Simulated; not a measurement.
# Simulated emission lines of CsClO₃

CsClO₃ (space group R3m, No. 160), a = 6.424 Å and c = 8.254 Å. Computed with r²SCAN and spin–orbit coupling (a plane-wave cutoff of 500 eV and 6 × 6 × 6 k-points); the density of states was taken on 10 × 10 × 10 k-points. Each emission line was made from the density of states around the emitting atom, broadened by 0.5 eV (Gaussian, full width) and by the core hole's lifetime, without transition matrix elements; energies count from the valence-band top, not from the core level.

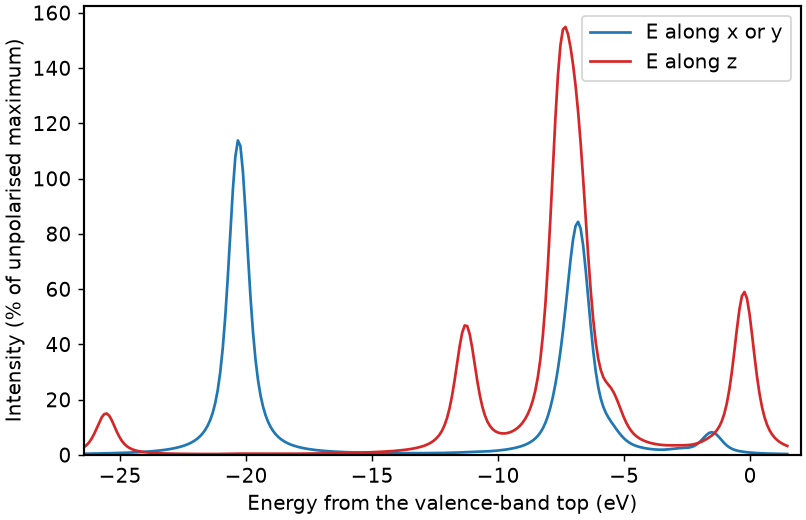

Peaks of over 60 % of a curve's maximum lie at −20.3 and −6.8 eV with E along x or y; −7.3 eV with E along z. The Cl K-beta line shows p states of Cl, and light polarised along an axis picks the p orbitals that point along it. The difference between the curves is the anisotropy of these orbitals in the crystal.

Measured cost: 10 min on 2 threads of Arm Neoverse N1, shared host (SCF, bands and DOS, r2SCAN, spin-orbit, CsClO3, 5 atoms, k-mesh 6×6×6, cutoff 500 eV, dense mesh 10×10×10).
